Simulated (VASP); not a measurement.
# A single sheet of In3Te4: what the settings do to the work function, part 5 of 5

How far does the level below the vacuum of a single sheet of In3Te4 depend on the numerical settings, and how far on the functional?

VASP 6.6.1, plane waves and PAW; the level of theory is named at each step.

So far, highest filled level below the vacuum (eV): step 2 (the base run, PBEsol) 5.00; step 12 (a lower cutoff, ENCUT 280, PBEsol) 5.00; step 13 (another smearing width, SIGMA 0.02, PBEsol) 4.99; step 14 (another smearing width, SIGMA 0.4, PBEsol) 5.09; step 15 (another level, functional LDA, disp none) 5.20.

### 17. Another level, functional RPBE, disp none

This step: RPBE; plane waves and PAW (Te, In) (VASP 6.6.1).

File INCAR:

```
SYSTEM = In3Te4
PREC = Normal
ENCUT = 350
EDIFF = 1E-06
NELM = 120
ISMEAR = 0
SIGMA = 0.05
LREAL = .FALSE.
ALGO = Normal
GGA = RP
NBANDS = 23
LORBIT = 11
LWAVE = .FALSE.
LCHARG = .FALSE.
KPAR = 4
IDIPOL = 3
LDIPOL = .TRUE.
DIPOL = 0.5 0.5 0.5
LVHAR = .TRUE.
LVACPOTAV = .TRUE.
```

File POSCAR:

```
In3Te4
1.0
    4.3405758950      0.0000000000      0.0000000000
   -2.1702879470      3.7590489920      0.0000000000
    0.0000000000      0.0000000000     25.6978597092
Te In
4 3
Direct
    0.6666666670      0.3333333330      0.7081469010
    0.3333333330      0.6666666670      0.5690649370
    0.0000000000      0.0000000000      0.4309350630
    0.6666666670      0.3333333330      0.2918530990
    0.0000000000      0.0000000000      0.6508141500
    0.6666666670      0.3333333330      0.5000000000
    0.3333333330      0.6666666670      0.3491858500
```

File KPOINTS:

```
Automatic mesh
0
Gamma
9 9 1
0 0 0
```

PAW data sets: Te and In (PBE family, release 64).

Command:

```sh
$ mpirun -np 4 vasp_std
```

Log:

```text
[... set-up lines as in an earlier step ...]
 entering main loop
       N       E                     dE             d eps       ncg     rms          rms(c)
DAV:   1     0.166753516085E+03    0.16675E+03   -0.80788E+03   552   0.750E+02
DAV:   2    -0.195883954689E+01   -0.16871E+03   -0.16249E+03   775   0.146E+02
DAV:   3    -0.194969059409E+02   -0.17538E+02   -0.17346E+02   678   0.519E+01
DAV:   4    -0.202603514855E+02   -0.76345E+00   -0.76181E+00   817   0.126E+01
[...]
DAV:  21    -0.199006990669E+02   -0.23463E-05   -0.70420E-08   430   0.958E-04    0.111E-03
DAV:  22    -0.199007031228E+02   -0.40558E-05   -0.17699E-07   388   0.109E-03    0.711E-04
DAV:  23    -0.199007034907E+02   -0.36791E-06   -0.20333E-08   402   0.438E-04
 [... a notice as in an earlier step ...]

   1 F= -.19900703E+02 E0= -.19898421E+02  d E =-.456569E-02
```

The job ended after 21 s (4 MPI ranks of Intel Xeon Platinum 8259CL at 2.50GHz (Skylake/Cascade Lake), shared host; peak memory 0.97 GiB; 79 s of CPU time).

OUTCAR, selected parts (step 17):

```text
  Total        1.4685970      1.4685970      1.3417751      0.0000000      0.0000000      0.0000000
  in kB        5.6116545      5.6116545      5.1270556      0.0000000      0.0000000      0.0000000
  external PRESSURE =       5.4501215 kB  Pullay stress =       0.0000000 kB

 POSITION                                       TOTAL-FORCE (eV/Angst)
 -----------------------------------------------------------------------------------
      2.17029      1.25302     18.19786        -0.000000      0.000000      0.113020
     -0.00000      2.50603     14.62375         0.000000     -0.000000      0.000578
      0.00000      0.00000     11.07411        -0.000000      0.000000     -0.000578
      2.17029      1.25302      7.50000         0.000000     -0.000000     -0.113020
      0.00000      0.00000     16.72453         0.000000     -0.000000      0.019216
      2.17029      1.25302     12.84893        -0.000000      0.000000      0.000000
     -0.00000      2.50603      8.97333        -0.000000      0.000000     -0.019216
 -----------------------------------------------------------------------------------
    total drift:                               -0.000001      0.000001     -0.000017

  FREE ENERGIE OF THE ION-ELECTRON SYSTEM (eV)
  ---------------------------------------------------
  free  energy   TOTEN  =       -19.9007034907 eV

  energy  without entropy=      -19.8961377990  energy(sigma->0) =      -19.89842064

[... 2 parts as in an earlier step ...]

[... 1 further part left out ...]
[key lines of the parts left out:]
E-fermi :   0.4366
```

Against the base run its depth below the vacuum changes by -0.16 eV.

### 18. Another level, functional optB88-vdW, disp nonlocal

This step: optB88-vdW; plane waves and PAW (Te, In) (VASP 6.6.1).

Changes to INCAR since step 17:

```diff
@@ -9,3 +9,8 @@
 ALGO = Normal
-GGA = RP
+GGA = BO
+AGGAC = 0
+LUSE_VDW = .TRUE.
+PARAM1 = 0.1833333333
+PARAM2 = 0.22
+LASPH = .TRUE.
 NBANDS = 23
```

POSCAR is that of step 17.

KPOINTS is that of step 17.

Command:

```sh
$ mpirun -np 4 vasp_std
```

Log:

```text
[banner, memory and clock lines left out]
running    4 mpi-ranks, on    1 nodes
[...]
|                                                                             |
|               ----> ADVICE to this user running VASP <----                  |
|                                                                             |
|     You have switched on vdW-DFT.                                           |
|     This routine was written and supplied by Jiri Klimes. We recommend      |
|     that you carefully read and cite the following publications:            |
|       J. Klimes, D.R. Bowler, A. Michelides                                 |
|          J. Phys.: Cond Matt. 22 022201 (2010)                              |
|       J. Klimes, D.R. Bowler, A. Michelides                                 |
|          Phys. Rev. B. 83, 195131 (2011)                                    |
|     and references therein.                                                 |
|                                                                             |

 [... a notice as in an earlier step ...]

 LDA part: xc-table for (Slater+PW92), standard interpolation
 POSCAR, INCAR and KPOINTS ok, starting setup
[...]
entering main loop
       N       E                     dE             d eps       ncg     rms          rms(c)
DAV:   1     0.177938087776E+03    0.17794E+03   -0.80517E+03   552   0.749E+02
DAV:   2     0.935730133220E+01   -0.16858E+03   -0.16269E+03   770   0.144E+02
DAV:   3    -0.854329879837E+01   -0.17901E+02   -0.17701E+02   671   0.522E+01
DAV:   4    -0.930147570503E+01   -0.75818E+00   -0.75573E+00   803   0.125E+01
[...]
DAV:  25    -0.889291951002E+01    0.62043E-05   -0.15132E-06   572   0.470E-03    0.164E-04
DAV:  26    -0.889291576892E+01    0.37411E-05   -0.17246E-06   586   0.541E-03    0.706E-05
DAV:  27    -0.889291516461E+01    0.60431E-06   -0.58196E-07   422   0.424E-03
 [... a notice as in an earlier step ...]

   1 F= -.88929152E+01 E0= -.88906990E+01  d E =-.443242E-02
```

It took 2.6 min on 4 MPI ranks; peak memory 2 GiB; 10 min of CPU time.

From OUTCAR (step 18):

```text
  Total       -0.3746785     -0.3746785      0.1678606     -0.0000000      0.0000000      0.0000000
  in kB       -1.4316838     -1.4316838      0.6414121     -0.0000000      0.0000000      0.0000000
  external PRESSURE =      -0.7406518 kB  Pullay stress =       0.0000000 kB

 POSITION                                       TOTAL-FORCE (eV/Angst)
 -----------------------------------------------------------------------------------
      2.17029      1.25302     18.19786         0.000000     -0.000000      0.043071
     -0.00000      2.50603     14.62375         0.000000     -0.000000      0.010947
      0.00000      0.00000     11.07411        -0.000000      0.000000     -0.010947
      2.17029      1.25302      7.50000        -0.000000      0.000000     -0.043071
      0.00000      0.00000     16.72453         0.000000     -0.000000     -0.037655
      2.17029      1.25302     12.84893         0.000000      0.000000      0.000000
     -0.00000      2.50603      8.97333         0.000000     -0.000000      0.037655
 -----------------------------------------------------------------------------------
    total drift:                                0.000027      0.000033      0.000000

  FREE ENERGIE OF THE ION-ELECTRON SYSTEM (eV)
  ---------------------------------------------------
  free  energy   TOTEN  =        -8.8929151646 eV

  energy  without entropy=       -8.8884827472  energy(sigma->0) =       -8.89069896

[... 2 parts as in an earlier step ...]

[... 1 further part left out ...]
[key lines of the parts left out:]
E-fermi :   0.1183
```

Against the base run its depth below the vacuum changes by +0.21 eV.

### 19. Another level, functional r2SCAN, disp none

This step: r2SCAN; plane waves and PAW (Te, In) (VASP 6.6.1).

Changes to INCAR since step 18:

```diff
@@ -9,7 +9,3 @@
 ALGO = Normal
-GGA = BO
-AGGAC = 0
-LUSE_VDW = .TRUE.
-PARAM1 = 0.1833333333
-PARAM2 = 0.22
+METAGGA = R2SCAN
 LASPH = .TRUE.
```

POSCAR is that of step 18.

KPOINTS is that of step 18.

Command:

```sh
$ mpirun -np 4 vasp_std
```

Log:

```text
[banner, memory and clock lines left out]
running    4 mpi-ranks, on    1 nodes
[...]
[... a notice as in an earlier step ...]

 LDA part: xc-table for (None), standard interpolation
 POSCAR, INCAR and KPOINTS ok, starting setup
[...]
entering main loop
       N       E                     dE             d eps       ncg     rms          rms(c)
DAV:   1     0.153112380459E+02    0.15311E+02   -0.82783E+03   552   0.764E+02
DAV:   2    -0.157555262805E+03   -0.17287E+03   -0.16676E+03   783   0.150E+02
DAV:   3    -0.175073995896E+03   -0.17519E+02   -0.17349E+02   678   0.527E+01
DAV:   4    -0.175766461818E+03   -0.69247E+00   -0.69138E+00   818   0.122E+01
[...]
DAV:  20    -0.172152299944E+03   -0.47178E-05   -0.41125E-07   403   0.501E-03    0.108E-03
DAV:  21    -0.172152304148E+03   -0.42047E-05   -0.46933E-07   476   0.490E-03    0.206E-04
DAV:  22    -0.172152304293E+03   -0.14448E-06   -0.78791E-08   402   0.234E-03
 [... a notice as in an earlier step ...]

   1 F= -.17215230E+03 E0= -.17214962E+03  d E =-.536866E-02
```

It took 70 s on 4 MPI ranks; peak memory 1 GiB; 4.6 min of CPU time.

OUTCAR, selected parts (step 19):

```text
  Total       -2.3720666     -2.3720666     -1.8648349     -0.0000000      0.0000000      0.0000000
  in kB       -9.0639015     -9.0639015     -7.1257187     -0.0000000      0.0000000      0.0000000
  external PRESSURE =      -8.4178406 kB  Pullay stress =       0.0000000 kB

 POSITION                                       TOTAL-FORCE (eV/Angst)
 -----------------------------------------------------------------------------------
      2.17029      1.25302     18.19786         0.000000     -0.000000     -0.252039
     -0.00000      2.50603     14.62375         0.000000      0.000000     -0.061318
      0.00000      0.00000     11.07411         0.000000     -0.000000      0.061318
      2.17029      1.25302      7.50000        -0.000000     -0.000000      0.252039
      0.00000      0.00000     16.72453         0.000000      0.000000      0.141376
      2.17029      1.25302     12.84893         0.000000      0.000000      0.000000
     -0.00000      2.50603      8.97333        -0.000000      0.000000     -0.141376
 -----------------------------------------------------------------------------------
    total drift:                               -0.000011      0.000008     -0.000098

  FREE ENERGIE OF THE ION-ELECTRON SYSTEM (eV)
  ---------------------------------------------------
  free  energy   TOTEN  =      -172.1523042928 eV

  energy  without entropy=     -172.1469356361  energy(sigma->0) =     -172.14961996

[... 2 parts as in an earlier step ...]

[... 1 further part left out ...]
[key lines of the parts left out:]
E-fermi :   0.2186
```

Against the base run its depth below the vacuum changes by +0.09 eV.

### 20. Comparing the runs

Times are for 4 MPI ranks of Intel Xeon Platinum 8259CL at 2.50GHz (Skylake/Cascade Lake), shared host. The series side by side:

```csv
no.,functional,highest filled level below the vacuum (eV),time,memory (GiB)
1,LDA,5.204,20 s,0.86
2,PBE,4.943,21 s,0.97
3,RPBE,4.840,21 s,0.97
4,optB88-vdW,5.211,2.6 min,2.0
5,r2SCAN,5.086,70 s,1.0
```

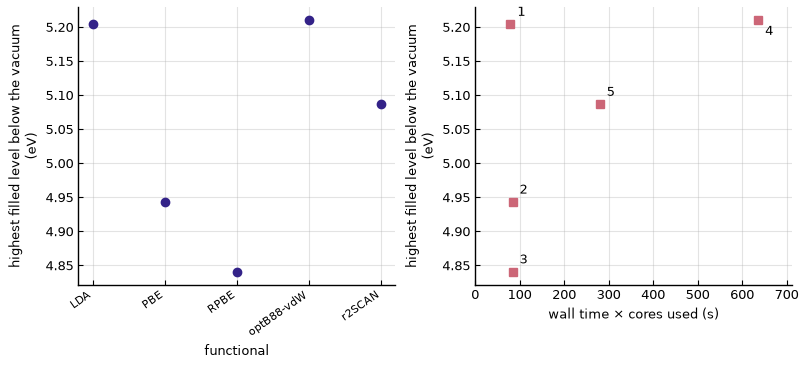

The series as plots; the last panel sets the first result against cost, with the runs numbered as in the table.

### 21. With spin orbit coupling

This step: PBEsol, spin-orbit coupling; plane waves and PAW (Te, In) (VASP 6.6.1).

For heavy elements spin-orbit coupling shifts the highest filled levels.

Changes to INCAR since step 19:

```diff
@@ -9,5 +9,9 @@
 ALGO = Normal
-METAGGA = R2SCAN
+GGA = PS
+LNONCOLLINEAR = .TRUE.
+MAGMOM = 0 0 0 0 0 0 0 0 0 0 0 0 0 0 0 0 0 0 0 0 0
+NBANDS = 46
+GGA_COMPAT = .FALSE.
 LASPH = .TRUE.
-NBANDS = 23
+LSORBIT = .TRUE.
 LORBIT = 11
```

POSCAR is that of step 19.

KPOINTS is that of step 19.

Command:

```sh
$ mpirun -np 4 vasp_ncl
```

Log:

```text
[... set-up lines as in an earlier step ...]
 entering main loop
       N       E                     dE             d eps       ncg     rms          rms(c)
DAV:   1     0.165500460475E+03    0.16550E+03   -0.82611E+03  1104   0.765E+02
DAV:   2    -0.450528532642E+01   -0.17001E+03   -0.16506E+03  1514   0.150E+02
DAV:   3    -0.245512268321E+02   -0.20046E+02   -0.19754E+02  1354   0.549E+01
DAV:   4    -0.255653136108E+02   -0.10141E+01   -0.10107E+01  1504   0.141E+01
[...]
DAV:  23    -0.251957572412E+02   -0.29851E-05   -0.30327E-08   734   0.503E-04    0.530E-04
DAV:  24    -0.251957610500E+02   -0.38088E-05   -0.97793E-08   800   0.729E-04    0.136E-04
DAV:  25    -0.251957615103E+02   -0.46032E-06   -0.16382E-08   706   0.335E-04
 [... a notice as in an earlier step ...]

   1 F= -.25195762E+02 E0= -.25193613E+02  d E =-.429754E-02  mag=     0.0000    -0.0000     0.0000
```

It took 1.8 min on 4 MPI ranks; peak memory 2.3 GiB; 7.1 min of CPU time.

Parts of OUTCAR (step 21):

```text
  Total       -3.4848892     -3.4848892     -2.7582785     -0.0000000      0.0000000      0.0000000
  in kB      -13.3161066    -13.3161066    -10.5396553     -0.0000000      0.0000000      0.0000000
  external PRESSURE =     -12.3906228 kB  Pullay stress =       0.0000000 kB

 POSITION                                       TOTAL-FORCE (eV/Angst)
 -----------------------------------------------------------------------------------
      2.17029      1.25302     18.19786         0.000000      0.000000     -0.267202
     -0.00000      2.50603     14.62375         0.000000     -0.000000     -0.038607
      0.00000      0.00000     11.07411        -0.000000      0.000000      0.038607
      2.17029      1.25302      7.50000        -0.000000      0.000000      0.267202
      0.00000      0.00000     16.72453        -0.000000      0.000000      0.032848
      2.17029      1.25302     12.84893         0.000000      0.000000     -0.000000
     -0.00000      2.50603      8.97333         0.000000      0.000000     -0.032848
 -----------------------------------------------------------------------------------
    total drift:                               -0.000001      0.000001     -0.000019

  FREE ENERGIE OF THE ION-ELECTRON SYSTEM (eV)
  ---------------------------------------------------
  free  energy   TOTEN  =       -25.1957615103 eV

  energy  without entropy=      -25.1914639742  energy(sigma->0) =      -25.19361274

 magnetization (x)
# of ion       s       p       d       tot
------------------------------------------
    1        0.000  -0.000  -0.000  -0.000
    2        0.000   0.000   0.000   0.000
    3        0.000   0.000   0.000   0.000
    4        0.000  -0.000  -0.000  -0.000
    5       -0.000  -0.000   0.000  -0.000
    6        0.000   0.000  -0.000  -0.000
    7       -0.000  -0.000   0.000  -0.000
--------------------------------------------------
tot         -0.000  -0.000   0.000  -0.000

 magnetization (y)
# of ion       s       p       d       tot
------------------------------------------
    1        0.000  -0.000   0.000  -0.000
    2       -0.000   0.000   0.000  -0.000
    3       -0.000   0.000   0.000  -0.000
    4        0.000   0.000   0.000   0.000
    5        0.000   0.000  -0.000   0.000
    6       -0.000  -0.000   0.000  -0.000
    7        0.000   0.000  -0.000   0.000
--------------------------------------------------
tot          0.000  -0.000  -0.000   0.000

 magnetization (z)
# of ion       s       p       d       tot
------------------------------------------
    1        0.000   0.000   0.000   0.000
    2        0.000  -0.000   0.000  -0.000
    3        0.000  -0.000  -0.000  -0.000
    4        0.000   0.000   0.000   0.000
    5        0.000   0.000  -0.000   0.000
    6        0.000   0.000   0.000   0.000
    7        0.000   0.000  -0.000   0.000
--------------------------------------------------
tot          0.000  -0.000  -0.000   0.000

[... 1 part as in an earlier step ...]

[... 2 further parts left out ...]
[key lines of the parts left out:]
E-fermi :   0.2254
```

LASPH is switched on together with spin-orbit coupling, so the change from the scalar run holds both.

Numbers from this step:

- electronic cycles: 25
- free energy (TOTEN): -25.20 eV
- energy at zero smearing: -25.19 eV
- Fermi energy: 0.2254 eV
- vacuum levels: 5.204, 5.204 eV
- work functions of the upper and lower face: 4.979, 4.979 eV
- highest filled level below the vacuum: 4.979 eV

The spin moment in the PAW sphere vanishes on all atoms.

Against the base run its depth below the vacuum changes by -0.02 eV.

### 22. The ladder

Times are for 4 MPI ranks of Intel Xeon Platinum 8259CL at 2.50GHz (Skylake/Cascade Lake), shared host. Results by setting:

```csv
no.,run,electronic cycles,bands,free energy (TOTEN) (eV),pressure (GPa),eigenvalues first band,time,memory (GiB)
1,base run,24,23,-24.70,-1.334,5,21 s,0.98
2,series over the cutoff,23,23,-24.70,-1.353,5,9.6 s,0.68
3,series over the cutoff,24,23,-24.70,-1.330,5,15 s,0.8
4,series over the smearing,24,23,-24.70,-1.335,5,23 s,0.98
5,series over the smearing,23,23,-24.77,-1.305,5,27 s,0.97
6,with spin orbit coupling,25,46,-25.20,-1.239,21,1.8 min,2.3
```

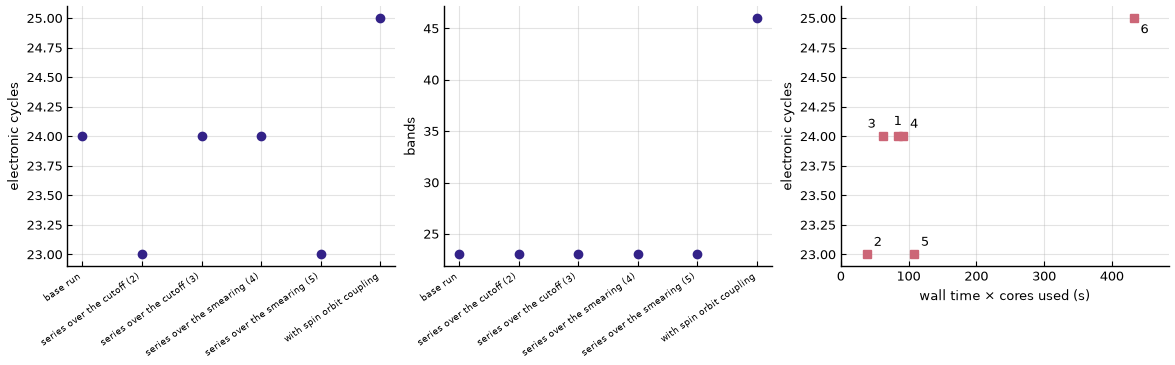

The series as plots; the last panel sets the first result against cost, with the runs numbered as in the table.

### 23. All runs together

This step: slab, study of settings, base PBEsol; plane waves and PAW (VASP 6.6.1).

This step runs nothing: it gathers the runs above.

Numbers from this step:

```
highest filled level below the vacuum : 5.000 eV
```

Energies of other functionals are not comparable and are left out. All runs:

```csv
change from the base run,level below the vacuum (eV),shift (eV),energy change (meV/atom),core seconds
base,5,0,0,84
mesh 3 x 3,5.538,0.538,103.8,34.4
mesh 6 x 6,5.214,0.214,2,72
mesh 12 x 12,5.106,0.106,-1.3,144
vacuum 5 A,-,-,-1.4,40
vacuum 8 A,-,-,-0.2,48.8
vacuum 24 A,5,0,0.1,116
cutoff 210 eV,4.999,0,0.4,38.4
cutoff 280 eV,5,0,0,61.6
smearing 0.02 eV,4.993,-0.007,0.2,92
smearing 0.4 eV,5.094,0.094,-1.1,108
LDA,5.204,0.204,-,79.2
PBE,4.943,-0.057,-,84
RPBE,4.84,-0.159,-,84
optB88-vdW,5.211,0.211,-,636
r2SCAN,5.086,0.087,-,280
spin-orbit coupling,4.979,-0.021,-,432
```

### 24. Summary of results

```yaml
highest_filled_level_below_the_vacuum: 5.00 eV
```

What this shows: The base run puts the highest filled level 5.00 eV below the vacuum at the upper face. Among the meshes tried the largest shift is 0.54 eV (mesh 3 x 3, at 0.41 times the cost). The vacuum widths shift it by about 0.01 eV or less. The lower cutoffs shift it by about 0.01 eV or less. Among the smearing widths the largest shift is 0.09 eV (smearing 0.4 eV, at 1.3 times the cost). With vacuum 5 A and vacuum 8 A no flat vacuum forms, so no level is given there, and the line on vacuum widths holds for the others alone. The densest mesh still moves the level by 0.11 eV, so the base mesh is converged no better than that. The functionals span 0.37 eV, from RPBE to optB88-vdW. The program warns that it found no field-free region at its default tolerance, also in runs whose level could not be checked against a flat part of the potential; that adds doubt to those levels. The thickness of the slab was not varied, and the small cell can't reconstruct. The run with spin-orbit coupling also switches on LASPH, which the base run lacks. Costs come from a shared host, and the base run also writes a finer density of states, so small ratios mean little. All runs hold the atoms as cut and share one family of PAW data sets, so relaxation and each functional's own lattice are left out. LASPH is on in the runs with optB88-vdW and r2SCAN and off in those with LDA, PBE, PBEsol and RPBE, so these rows differ in more than the functional.

[Lines on the potential files, build, host, timing and source positions are cut from VASP's logs without a mark.]

[Logs are printed without paths, hosts, clocks, repeated set-up lines and the standing remarks that a program may print on its own settings, such as how far it seeks lower states.]

[Hosts, paths, dates, database ids (printed as entryN), source tags and the programs' standing remarks are cut or masked in the printed files.]

[Runs that stopped without an error message from VASP are left out.]

[In band tables of VASP the shares of atoms and orbitals are scaled to a sum of 1 inside the atoms' spheres.]
